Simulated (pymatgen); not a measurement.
# Simulated X-ray powder pattern of SrVO₃

SrVO₃ is cubic, space group Pm3̄m (No. 221). This is a computed pattern, not a measured one: kinematic X-ray intensities for Cu Kα radiation (1.5418 Å) from 5° to 90°, with the atoms at rest and neutral spherical atoms. Lines under 2 % of the strongest are left out.

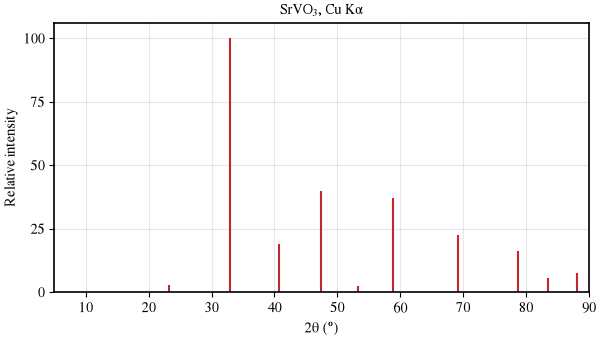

**Where would the line at 47.34° stand with Mo Kα radiation (0.71073 Å)?** The spacing stays at 1.920 Å, so sin θ = 0.71073 / (2 × 1.920) = 0.1851 and 2θ = 21.3°.

**The line at 47.34° is (200). How long is the edge of the cubic cell?** a = d√4 = 1.920 × 2.000 = 3.84 Å.

**What d belongs to the highest line, at 2θ = 32.98°?** d = λ / (2 sin θ) = 1.5418 / (2 × sin 16.490°) = 2.716 Å; the planes are (110).

The run (pymatgen, X-ray powder pattern, SrVO3) took 1.7 s on 1 thread of Intel Xeon Platinum 8259CL at 2.50GHz (Skylake/Cascade Lake), shared host.
